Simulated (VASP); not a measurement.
# Dielectric function of NaScSe2, part 3 of 3

What does the band structure of NaScSe2 give for its optical response? The cell has space group R-3m. The start is a cell from a database of measured crystal structures.

VASP 6.6.1, plane waves and PAW; the level of theory is named at each step.

So far, gap on the k-mesh (eV): step 2 (ground state) 1.29; step 3 (spectrum) 1.28.

### Step 5. Spectrum at LDA

This step: LDA; plane waves and PAW (Se, Sc_sv, Na_pv) (VASP 6.6.1).

The spectrum is made again with LDA.

INCAR

```
SYSTEM = NaScSe2
PREC = Accurate
ENCUT = 400
EDIFF = 1E-07
NELM = 100
ISMEAR = 0
SIGMA = 0.05
LREAL = .FALSE.
ALGO = Normal
GGA = CA
NBANDS = 56
LASPH = .TRUE.
LWAVE = .FALSE.
LCHARG = .FALSE.
KPAR = 4
LOPTICS = .TRUE.
NEDOS = 2000
CSHIFT = 0.15
```

POSCAR

```
NaScSe2
1.0
    1.9595499654      1.1313467000      6.9026700000
   -1.9595499654      1.1313467000      6.9026700000
    0.0000000000     -2.2626934000      6.9026700000
Se Sc Na
2 1 1
Direct
    0.7604200000      0.7604200000      0.7604200000
    0.2395800000      0.2395800000      0.2395800000
    0.5000000000      0.5000000000      0.5000000000
    0.0000000000      0.0000000000      0.0000000000
```

KPOINTS

```
Automatic mesh
0
Gamma
9 9 9
0 0 0
```

Potentials, in the order of the species: Se, Sc_sv and Na_pv (PBE family, release 64).

The run is started by

```sh
> mpirun -np 4 vasp_std
```

The program printed:

```text
[banner, memory and clock lines left out]
running    4 mpi-ranks, on    1 nodes
 distrk:  each k-point on    1 cores,    4 groups
 distr:  one band on    1 cores,    1 groups

 POSCAR found type information on POSCAR SeScNa
 POSCAR found :  3 types and       4 ions
|                                                                             |
|               ----> ADVICE to this user running VASP <----                  |
|                                                                             |
|     You enforced a specific xc type in the INCAR file but a different       |
|     [... a line on the potential file left out ...]
|     I HOPE YOU KNOW WHAT YOU ARE DOING!                                     |
|                                                                             |

 LDA part: xc-table for (Slater(with rela. corr.)+CA(PZ))
 , standard interpolation
 POSCAR, INCAR and KPOINTS ok, starting setup
 FFT: planning ... GRIDC
 FFT: planning ... GRID_SOFT
 FFT: planning ... GRID
 WAVECAR not read
 entering main loop
       N       E                     dE             d eps       ncg     rms          rms(c)
DAV:   1     0.285191058228E+03    0.28519E+03   -0.95950E+03  9816   0.436E+02
DAV:   2    -0.988817896514E+00   -0.28618E+03   -0.26394E+03  9624   0.181E+02
DAV:   3    -0.250051143277E+02   -0.24016E+02   -0.23408E+02 11248   0.540E+01
DAV:   4    -0.255236194032E+02   -0.51851E+00   -0.51733E+00 11712   0.849E+00
DAV:   5    -0.255335474919E+02   -0.99281E-02   -0.99270E-02 11088   0.126E+00    0.853E+00
DAV:   6    -0.231231377567E+02    0.24104E+01   -0.11434E+00 13528   0.898E+00    0.311E+00
DAV:   7    -0.230305837998E+02    0.92554E-01   -0.18072E-01 13416   0.130E+00    0.183E+00
DAV:   8    -0.230042135215E+02    0.26370E-01   -0.20777E-02 14120   0.670E-01    0.366E-01
DAV:   9    -0.230027892676E+02    0.14243E-02   -0.92715E-03 13992   0.608E-01    0.247E-01
DAV:  10    -0.230019773410E+02    0.81193E-03   -0.34225E-03 12720   0.474E-01    0.155E-01
DAV:  11    -0.230013302205E+02    0.64712E-03   -0.76188E-04 12816   0.217E-01    0.484E-02
DAV:  12    -0.230013209021E+02    0.93184E-05   -0.75137E-05 14344   0.424E-02    0.127E-02
DAV:  13    -0.230013208797E+02    0.22325E-07   -0.27040E-06 14016   0.678E-03    0.466E-03
DAV:  14    -0.230013205226E+02    0.35715E-06   -0.33878E-07 14256   0.333E-03    0.938E-04
DAV:  15    -0.230013205165E+02    0.60759E-08   -0.27821E-08  6872   0.935E-04
   1 F= -.23001321E+02 E0= -.23001321E+02  d E =-.104338E-10
 optical routines
 imaginary and real dielectric function
 recalculating local potential from charge density
 direction            1
 direction            2
 direction            3
```

Run time: 3.3 min. Hardware: 4 MPI ranks of Intel Xeon Platinum 8259CL at 2.50GHz (Skylake/Cascade Lake), shared host; peak memory 2.4 GiB.

Parts of OUTCAR (step 5):

```text
   NELECT =      30.0000    total number of electrons

 E-fermi :   2.6292

 k-point     1 :       0.0000    0.0000    0.0000
  band No.  band energies     occupation
    ...
     11       0.6544      2.00000
     12       0.6544      2.00000
     13       1.9761      2.00000
     14       2.4288      2.00000
     15       2.4288      2.00000
     16       4.2258      0.00000
     17       4.2258      0.00000
     18       4.4313      0.00000
     19       5.6342      0.00000
     20       6.3375      0.00000
    ...

  Total       -1.9140247     -1.9140247     -1.7662016      0.0000000      0.0000000      0.0000000
  in kB      -33.3993263    -33.3993263    -30.8198448      0.0000000      0.0000000      0.0000000
  external PRESSURE =     -32.5394991 kB  Pullay stress =       0.0000000 kB

 POSITION                                       TOTAL-FORCE (eV/Angst)
 -----------------------------------------------------------------------------------
      0.00000      0.00000     15.74678         0.000000     -0.000000      0.172599
      0.00000      0.00000      4.96123         0.000000      0.000000     -0.172599
      0.00000      0.00000     10.35400        -0.000000      0.000000     -0.000000
      0.00000      0.00000      0.00000         0.000000      0.000000      0.000000
 -----------------------------------------------------------------------------------
    total drift:                               -0.000000     -0.000000     -0.000000

  FREE ENERGIE OF THE ION-ELECTRON SYSTEM (eV)
  ---------------------------------------------------
  free  energy   TOTEN  =       -23.0013205165 eV

  energy  without entropy=      -23.0013205165  energy(sigma->0) =      -23.00132052

 plasma frequency squared (from intraband transitions) (eV^2)
  --------------------------------------------------------------------------------------
       0.000       0.000      -0.000
       0.000       0.000       0.000
       0.000       0.000       0.000

[... 8 parts as in an earlier step ...]

[... 8 further parts left out ...]
```

The PAW data sets were made with PBE, though LDA sets exist; this is a small mismatch.

This step gave:

```yaml
free_energy_toten: -23.00 eV
fermi_energy: 2.629 eV
pressure: -3.254 GPa
gap_on_the_k_mesh: 1.145 eV
least_direct_gap_on_the_k_mesh: 1.797 eV
```

The imaginary dielectric function has structure finer than the step of the table below, so its rows give means over 2 eV, whole bins alone (the curve runs from 0 to 25.0 eV). Peaks (eV: height): xx 2.4: 11.9, 4.1: 9.75; zz 4.2: 10.2, 7.1: 8.01.

Absorption under the direct gap is the tail of the CSHIFT broadening, and fine structure depends on the mesh. The imaginary dielectric function by photon energy; means over each step:

| photon energy (eV) | xx | zz |
| --- | --- | --- |
| 2 | 5.41 | 2.10 |
| 4 | 7.92 | 6.91 |
| 6 | 5.03 | 6.65 |
| 8 | 4.41 | 4.22 |
| 10 | 2.74 | 2.67 |
| 12 | 1.38 | 1.57 |
| 14 | 0.712 | 0.746 |
| 16 | 0.402 | 0.485 |
| 18 | 0.283 | 0.301 |
| 20 | 0.208 | 0.170 |
| 22 | 0.129 | 0.127 |

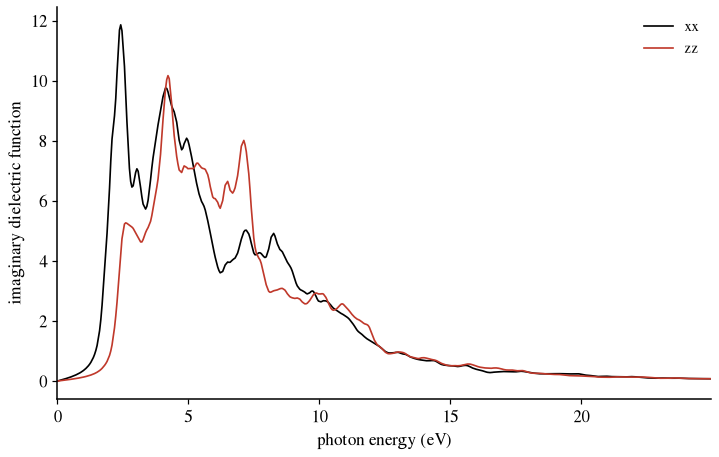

Imaginary dielectric function against photon energy.

The real dielectric function by photon energy:

| photon energy (eV) | xx | zz |
| --- | --- | --- |
| 0.0 | 9.28 | 7.21 |
| 2.5 | 6.65 | 10.1 |
| 5.0 | 0.762 | 3.18 |
| 7.5 | 0.112 | -2.68 |
| 10.0 | -0.983 | -0.500 |
| 12.5 | -0.868 | -0.978 |
| 15.0 | -0.211 | -0.198 |
| 17.5 | 0.198 | 0.104 |
| 20.0 | 0.359 | 0.367 |
| 22.5 | 0.554 | 0.562 |

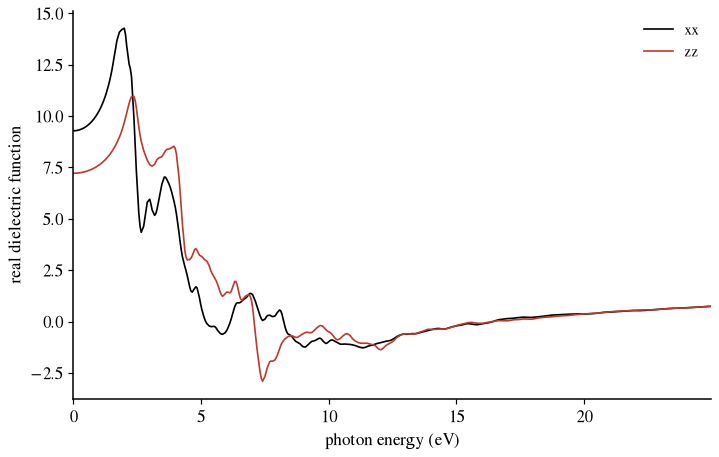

Real dielectric function against photon energy.

### Step 6. Outcome

- PBE, independent particles: eps xx at zero frequency 8.67, centre of weight of eps2 xx, over the range kept, at 6.57 eV, mesh 9×9×9
- LDA, independent particles: eps xx at zero frequency 9.28, centre of weight of eps2 xx, over the range kept, at 6.38 eV, mesh 9×9×9
- PBE, with local fields: eps 8.23, 8.23, 5.27

Local fields, and the bands above those summed, take the mean static value from 8.06 to 7.25. Excitons and quasiparticle shifts are absent, so the onset can't be set against measurement and its shape can differ. Spin-orbit coupling is left out; with Se in the cell it can split or shift band edges, by an amount that depends on which atoms form them and isn't tested here.

[Lines on the potential files, build, host, timing and source positions are cut from VASP's logs without a mark.]

[Logs are printed without paths, hosts, clocks, repeated set-up lines and the standing remarks that a program may print on its own settings, such as how far it seeks lower states.]

[Hosts, paths, dates, database ids (printed as entryN), source tags and the programs' standing remarks are cut or masked in the printed files.]
